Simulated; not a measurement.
# The vacancy V_K in KF (Fm-3m) at charge +1, part 2 of 2

How does the lattice of KF (Fm-3m) respond to V_K at charge +1, and which states lie at the filling edge? The model is a cell of 54 host atoms with 1 K taken out.

Plane-wave PAW DFT, PBEsol; relaxation and single points of a defect supercell at fixed charge in a uniform background.

So far: Starting point; Geometry, PBEsol.

## Step 2: Geometry, PBEsol (continued)

Level of this step: plane-wave PAW DFT, PBEsol; relaxation of all atoms of a defect supercell at fixed charge in a uniform background; PAW set soft_1.

Relaxation path:

| step | energy less that of the first step (eV) | largest force component (eV/Å) |
| --- | --- | --- |
| 1 | 0.0000 | 0.4308 |
| 2 | -0.4511 | 0.0891 |
| 3 | -0.4748 | 0.0068 |
| 4 | -0.4748 | 0.0068 |

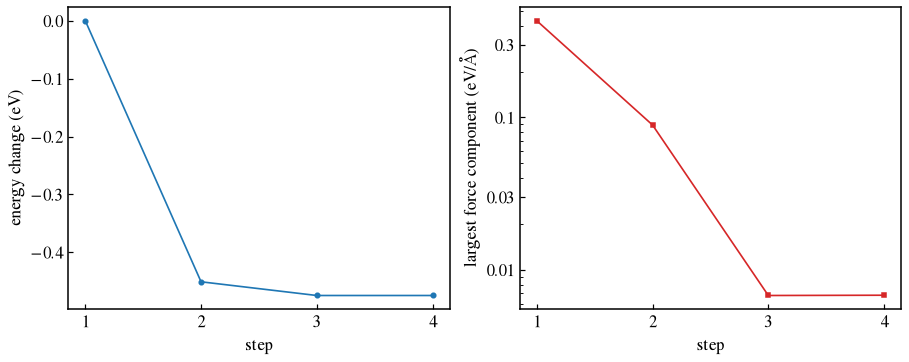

Energy and largest force along the relaxation.

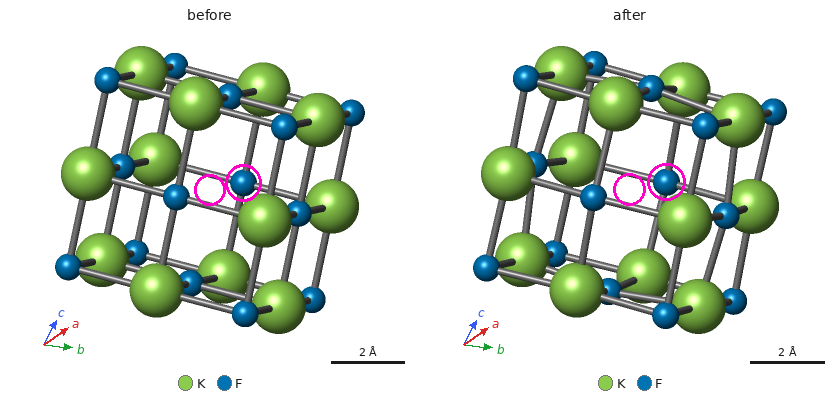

Before and after: the atoms that start within 5 Å of the centre. F34, which moves most, is ringed if it is among them. A ring with no atom in it marks the empty centre.

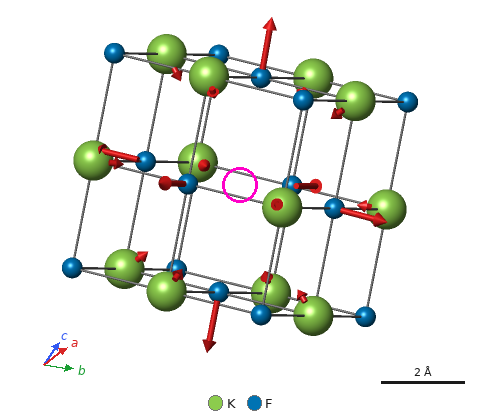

Displacements in the relaxation from the typed sites near the centre, exaggerated, the mean shift taken out; the longest in the cell stands for 0.20 Å. A ring marks the centre wherever it is empty.

The atoms that moved most (Å, from the sites as typed, ahead of the random displacement, the mean shift of all atoms taken out):

| atom | dx | dy | dz | length |
| --- | --- | --- | --- | --- |
| F34 | 0.199 | 0.001 | -0.001 | 0.199 |
| F32 | -0.002 | -0.198 | 0.001 | 0.198 |
| F44 | -0.198 | 0.002 | 0.003 | 0.198 |
| F46 | -0.002 | 0.198 | -0.003 | 0.198 |
| F50 | 0.002 | -0.003 | 0.197 | 0.197 |
| F28 | 0.000 | -0.001 | -0.197 | 0.197 |
| K15 | -0.001 | -0.043 | -0.043 | 0.061 |
| K21 | -0.043 | 0.042 | 0.001 | 0.060 |

The largest force component ends at 0.0068 eV/Å, within the tolerance of 0.02 eV/Å. The energy fell by 0.47 eV, counted from the randomly displaced start.

Neighbours of the ideal centre at the end:

| atom | distance (Å) |
| --- | --- |
| F28 | 2.843 |
| F44 | 2.850 |
| F32 | 2.852 |
| F46 | 2.852 |
| F34 | 2.855 |
| F50 | 2.860 |
| K45 | 3.689 |
| K33 | 3.691 |
| K47 | 3.691 |
| K35 | 3.692 |
| K21 | 3.695 |
| K49 | 3.696 |
| K9 | 3.698 |
| K52 | 3.699 |
| K15 | 3.699 |
| K13 | 3.702 |

## Step 3: Single point

Defect states can disperse in a cell of this size, so the energy is taken again at a 2×2×2 shifted mesh, on the relaxed structure. This run also reports how far each state near the gap is spread, and the spin density at the nuclei.

The sampling is now a 2×2×2 shifted mesh.

qp1_M2.point/input.yaml

```yaml
crystal:
  checkpoint: "../qp1_M2.relax.run"
  host: checkpoint
total_charge: 1
basis:
  ecutwfc: 420
  xc_grid: 2
hamiltonian:
  xc: pbesol
  pseudopotentials: { kind: paw, paw: { folder: soft_1 }, xc_functional: pbe }
kpoints:
  mp_grid: { grid: [2, 2, 2], shift: [0.5, 0.5, 0.5] }
magnetization:
  spin_polarized: true
  initial_magnetization: 2
  spin_locking: { lock_magnetization: hard }
scf:
  occupations: { method: fermi_dirac, width: 0.01 }
  max_iter: 100
output:
  forces: true
  eigenvalues: true
  charged_corrections:
    epsilon: 2.02
    static_epsilon: 6.21
    defect_position: [0.666667, 0.666667, 0.333333]
  eigenstates: { localisation: true }
  populations: true
  efg: {}
checkpoint:
  read: "../qp1_M2.relax.run"
  write: "../qp1_M2.point.run"
  compress: false
  write_wavefunctions: false
  write_every: 100000
```

On the command line:

```bash
> dft run input.yaml --threads 4 --pin off --max-ram 7536MiB --backend cpu --events-out ev --progress --plain --runs-dir out
```

Numbers of over 12 decimals in the logs are rounded to 6 here.

Log:

```text
[...]
crystal.checkpoint: the structure is that of <dir>, a `relax` run, at its step 4: its result, under pbesol at a charge of 1 e; 53 atoms read, 0 with a starting moment; crystal.structure_sha256 for this input is
[...]
Crystal: 53 atoms, lattice volume = 1009.949 Å³
Basis set: ecut = 420 eV, 19795 PW (Γ), exchange–correlation on 160×160×160 points (8 copies of the dense FFT grid, shifted against one another)
Bands: 265, of which v1, the nominal top of the filled ones, is band 211 counted from 1 (210 counted from 0)
Symmetry: 1 space group operations
[...]
k-points: 4 of 8 (time reversal used)
[...]
Stability of the state it starts from, as read at its close in the collinear treatment: not read negative (Ritz values of 1 − χ₀K, real part plus size of imaginary part, from 1.1 to 2.5, by its mixing steps under no symmetry); [...]
Starting moments: Σ|m| = 2 μB on 53 of 53 sites; this step starts from the density that it was given
[...]
SCF iter   1: F=—  HF=-61095.084980 eV  |F-HF|=—  |Δ(HF+E_count)|=         —  Δρ=2.42e-3 (↑1.62e-5 ↓2.42e-3)  dr2=3.26e-2  dr2_m=1.36e-2  M=2.000 μB ∫|m|=2.080 μB  β_m=0.30  ethr=7.56e-6  ⟨swp⟩=11.5  Hψ=15595  notcnv=0  defer=2
[...]
spin=Collinear: Kerker preconditioning applied to the charge; magnetization (m = ρ↑ − ρ↓) channel mixes plain (no charge-response kernel on spin).
SCF iter   2: F=—  HF=-61095.089438 eV  |F-HF|=—  |Δ(HF+E_count)|=   4.46e-3  Δρ=4.63e-3 (↑2.46e-4 ↓4.63e-3)  dr2=2.54e-1  dr2_m=4.67e-2  M=2.000 μB ∫|m|=2.082 μB  β_m=0.14  ethr=7.56e-6  ⟨swp⟩=2.0  Hψ=2541  notcnv=0  defer=49  recentre
[...]
SCF iter  38: F=-61095.085930 eV  HF=-61095.085930 eV  |F-HF|=7.28e-10  |Δ(HF+E_count)|=  2.69e-10  Δρ=5.02e-7 (↑1.65e-7 ↓5.02e-7)  dr2=2.58e-9  dr2_m=6.08e-10  M=2.000 μB ∫|m|=2.076 μB  ethr=1.92e-12  ⟨swp⟩=2.0  Hψ=3709  notcnv=0
SCF 1 converged in 38 iterations: F = -61095.085930 eV  dr2 = 2.58e-9
[...]
SCF converged after 38 iterations
[...]
Magnetization: 2.0000 μB (212.0000 up, 210.0000 down)
Absolute magnetization: 2.0761 μB (∫|ρ↑−ρ↓|, with the PAW one-centre terms)
[...]
Per-site moments (μB) at R_I (Å): [(0.0017638, 1.032205), (0.064466, 1.095135), (8.584781287975956e-5, 1.092561), [... 50 left out ...]
Free energy (F): -61095.085930 eV
[...]
Internal energy: -61095.053433 eV  (E = F + TS)
E sigma→0 (E₀):  -61095.069682 eV
Entropy (-TS):   -0.032497 eV (-0.613 meV/atom)
Fermi energy:    1.048284 (↑ 4.300234, ↓ 1.048284) eV
[...]
--- Forces (eV/Å), atoms counted from 1 ---
  atom   1  K     -0.00209999    -0.00370261     0.00799635
  atom   2  F      0.00281793     0.00172800     0.00050355
  [... 25 atoms left out ...]
  atom  28  F     -0.00086170    -0.00087613     0.00585436
  [... 3 atoms left out ...]
  atom  32  F     -0.00094102     0.00545792    -0.00242286
  atom  33  K     -0.00086257    -0.00360155    -0.00112133
  atom  34  F     -0.00669061     0.00238492     0.00334823
  atom  35  K      0.00406845    -0.00201242    -0.00429332
  [... 8 atoms left out ...]
  atom  44  F      0.00633068    -0.00370033    -0.00403878
  atom  45  K      0.00011714    -0.00334208    -0.00220605
  atom  46  F      0.00257105    -0.00541162     0.00355775
  atom  47  K      0.00114312     0.00541545    -0.00373673
  [... 2 atoms left out ...]
  atom  50  F      0.00114881     0.00328202    -0.00570296
  [... 3 atoms left out ...]
  max |Σ_I F_I| component: 4.61e-6 eV/Å
--- PAW observables at the nuclei: V_zz in 10²¹ V/m², potentials from the cell's mean, atoms counted from 1 ---
  [... 54 lines on atoms farther from the defect left out ...]
  atom  28  F  V_zz =    +3.081275   η = 0.1641   by run symmetry: allowed
            electrostatic potential = -735.545403 V   contact ρ = 3116.804228 e/Å³   contact ρ_s (e/Å³): all electrons +0.015037, valence +0.226339
  [... 6 lines on atoms farther from the defect left out ...]
  atom  32  F  V_zz =    +3.088623   η = 0.1636   by run symmetry: allowed
[...]
atom  33  K  V_zz =    -0.365961   η = 0.2065   by run symmetry: allowed
[...]
atom  34  F  V_zz =    +3.085203   η = 0.1628   by run symmetry: allowed
[...]
atom  35  K  V_zz =    -0.388858   η = 0.2896   by run symmetry: allowed
[...]
atom  44  F  V_zz =    +3.099876   η = 0.1628   by run symmetry: allowed
[...]
atom  45  K  V_zz =    -0.366847   η = 0.2591   by run symmetry: allowed
[...]
atom  46  F  V_zz =    +3.083769   η = 0.1637   by run symmetry: allowed
[...]
atom  47  K  V_zz =    -0.392873   η = 0.2915   by run symmetry: allowed
[...]
atom  50  F  V_zz =    +3.079159   η = 0.1643   by run symmetry: allowed
[...]
--- Charged-cell corrections in eV (Makov–Payne, q = +1.000 e, ε = 2.020 of the electrons, 6.210 with the ions) ---
[...]
E_corr1          = +1.026070  (monopole, q²α_M/2εL)
  F Makov-Payne    = n/a  (the rows are of the electrons' constant alone; dft place-levels tells what screens the charge)
[...]
--- Band table (eV; the first three rows and the last of 8) ---
[...]
[... further k-points left out ...]
--- Löwdin populations: 53 sites ---
  site symbol       q [e]    m [muB]
     0      K      8.1377     0.0002
     1      F      7.7257     0.0665
  [... 25 atoms left out ...]
    27      F      7.6829     0.1323
  [... 3 atoms left out ...]
    31      F      7.6828     0.1324
    32      K      8.1352    -0.0008
    33      F      7.6829     0.1323
    34      K      8.1352    -0.0008
  [... 8 atoms left out ...]
    43      F      7.6828     0.1324
    44      K      8.1352    -0.0008
    45      F      7.6829     0.1323
    46      K      8.1352    -0.0008
  [... 2 atoms left out ...]
    49      F      7.6830     0.1322
  [... 3 atoms left out ...]
  spilling = 0.004715 (of n_electrons = 422.000000)
```

It took 4.8 min on 4 threads of Arm Neoverse V2, shared host; peak memory 5.1 GiB.

Under PBEsol at a 2×2×2 shifted mesh the largest force component on this structure is 0.01 eV/Å.

From eigenstates.tsv, first k-point; energies on the run's zero. The participation number counts the atoms that a state is spread over, of 53; bands count from 0.

| spin | band | energy (eV) | occupation | participation | largest share on | share |
| --- | --- | --- | --- | --- | --- | --- |
| down | 204 | 1.013 | 0.97 | 23.3 | F42 | 0.07 |
| down | 205 | 1.013 | 0.97 | 23.3 | F51 | 0.07 |
| down | 206 | 1.021 | 0.94 | 19.4 | F2 | 0.07 |
| down | 207 | 1.022 | 0.93 | 27.3 | F8 | 0.04 |
| down | 208 | 1.037 | 0.75 | 20.0 | F44 | 0.09 |
| down | 209 | 1.037 | 0.75 | 20.0 | F50 | 0.10 |
| down | 210 | 1.067 | 0.14 | 24.6 | F34 | 0.08 |
| down | 211 | 1.067 | 0.14 | 24.6 | F32 | 0.08 |
| down | 212 | 7.631 | 0.00 | 52.8 | F28 | 0.02 |
| down | 213 | 8.942 | 0.00 | 52.2 | F28 | 0.02 |
| down | 214 | 9.490 | 0.00 | 39.8 | F34 | 0.05 |
| up | 206 | 0.922 | 1.00 | 15.5 | F26 | 0.13 |
| up | 207 | 0.925 | 1.00 | 15.2 | F53 | 0.12 |
| up | 208 | 0.925 | 1.00 | 15.2 | F40 | 0.11 |
| up | 209 | 0.952 | 1.00 | 17.9 | F8 | 0.08 |
| up | 210 | 0.963 | 1.00 | 19.5 | F51 | 0.07 |
| up | 211 | 0.963 | 1.00 | 19.5 | F8 | 0.07 |
| up | 212 | 7.620 | 0.00 | 52.8 | F28 | 0.02 |
| up | 213 | 8.925 | 0.00 | 52.0 | F28 | 0.03 |
| up | 214 | 9.458 | 0.00 | 38.6 | F34 | 0.05 |
| up | 215 | 9.585 | 0.00 | 48.4 | F12 | 0.03 |
| up | 216 | 9.585 | 0.00 | 48.4 | F38 | 0.03 |

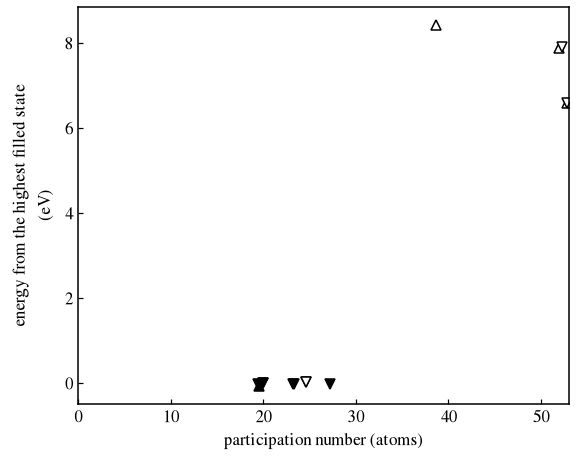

States next to the filling edge at the first k-point: energy against spread. Filled marks are occupied, open marks empty; triangles up and down are the spins.

Valence electrons by atom (Löwdin), nearest atoms first, with the excess over far atoms of the same element, which can also hold differences between inequivalent host sites (the log counts sites from 0):

| atom | distance from the centre (Å) | electrons | excess |
| --- | --- | --- | --- |
| F28 | 2.84 | 7.683 | -0.043 |
| F44 | 2.85 | 7.683 | -0.043 |
| F32 | 2.85 | 7.683 | -0.043 |
| F46 | 2.85 | 7.683 | -0.043 |
| F34 | 2.86 | 7.683 | -0.043 |
| F50 | 2.86 | 7.683 | -0.043 |
| K45 | 3.69 | 8.135 | -0.003 |
| K33 | 3.69 | 8.135 | -0.003 |

The largest moments in the atoms' spheres: F32 0.13, F44 0.13, F28 0.13, F34 0.13, F46 0.13, F50 0.13 μB.

Contact couplings A = (2/3) μ0 ge μB gN μN ρs / (2S h), for each element's most abundant magnetic isotope:

| atom | isotope | distance from the centre (Å) | contact spin density (e/Å³) | A (MHz) |
| --- | --- | --- | --- | --- |
| F32 | 19F | 2.85 | 0.0150 | 4.7 |
| F44 | 19F | 2.85 | 0.0150 | 4.7 |
| F28 | 19F | 2.84 | 0.0150 | 4.7 |
| F34 | 19F | 2.86 | 0.0150 | 4.7 |
| F46 | 19F | 2.85 | 0.0150 | 4.7 |
| F50 | 19F | 2.86 | 0.0150 | 4.7 |
| F6 | 19F | 7.95 | 0.0109 | 3.4 |
| F12 | 19F | 5.93 | 0.00832 | 2.6 |
| F4 | 19F | 5.94 | 0.00832 | 2.6 |
| F42 | 19F | 5.93 | 0.00830 | 2.6 |

From the caveats of place-levels on the PBEsol run of this state at a 2×2×2 shifted mesh, each cut to its opening words:

- charge +1 (2 μB): it parts from the run at its places by a charge that spreads by about 4.4 Å along one vector (1.6 Å or more is wide), by its potential at epsilon 2.02, taken [...]
- charge +1 (2 μB): a band-filling correction moves a carrier to the host's band edge, which changes its energy by -0.172 eV
- charge +1 (2 μB): its alignment with the host at atomic sites is doubtful: the cell is too small to show whether the defect's potential has decayed: take a larger one

## Step 4: What came out

```
charge                                                                 : +1
total moment                                                           : 2.00 μB, locked in the input
energy gained in the first finished relaxation of this state as set up : 0.47 eV, from the randomly displaced start
largest displacement from the ideal sites                              : 0.20 Å
atoms nearest to the centre                                            : F 2.84, F 2.85, F 2.85, F 2.85, F 2.86, F 2.86 Å
states at the filling edge                                             : filled in part
largest moment in an atom's sphere                                     : 0.13 μB on F32; 5 others come within a tenth of that
```

At charge +1 the cell relaxes by 0.47 eV from its start (a figure that depends in part on that start) in its first finished relaxation; after the last one (PBEsol) atoms stand up to 0.20 Å from the ideal sites. place-levels (PBEsol) holds charge +1 at 2 μB (lowest) and 0 μB (0.04 eV over the lowest), and puts (+1/0) at 0.00 eV (with band filling) above the valence top, with a gap of 6.15 eV. The energy fell by 0.475 eV from the randomly displaced start; against the sites as typed, F34 ends farthest off, by 0.20 Å, once the mean shift is taken out. Against a neutral run at the same places, place-levels reads the difference in charge as wide (4.44 Å where it is widest against the cell, wide from 1.59 Å); the carrier so read can be that of either run. Under PBEsol at a 2×2×2 shifted mesh, some levels at the filling edge are filled in part, under a smearing of 0.01 eV. Under PBEsol at a 2×2×2 shifted mesh, the place-levels run that reads this state adds a band-filling term of -0.17 eV, which it does where it finds carriers beyond a band edge of the host. Under PBEsol the spin or a carrier reads as spread out; as far as it is, those hyperfine couplings shrink as the cell grows and aren't those of a centre alone. Keep in mind: PBEsol makes the gap too small and tends to spread out bound carriers.

[Logs are printed without paths, hosts, clocks, repeated set-up lines and the standing remarks that a program may print on its own settings, such as how far it seeks lower states.]

[Hosts, paths, dates, database ids (printed as entryN), source tags and the programs' standing remarks are cut or masked in the printed files.]

[A defect's name tells the site on which it was built; relaxed atoms can leave that site.]

[For some hosts the program warned that the k-mesh of the response run may be too coarse for force constants and the static dielectric constant; such warnings are not shown here.]
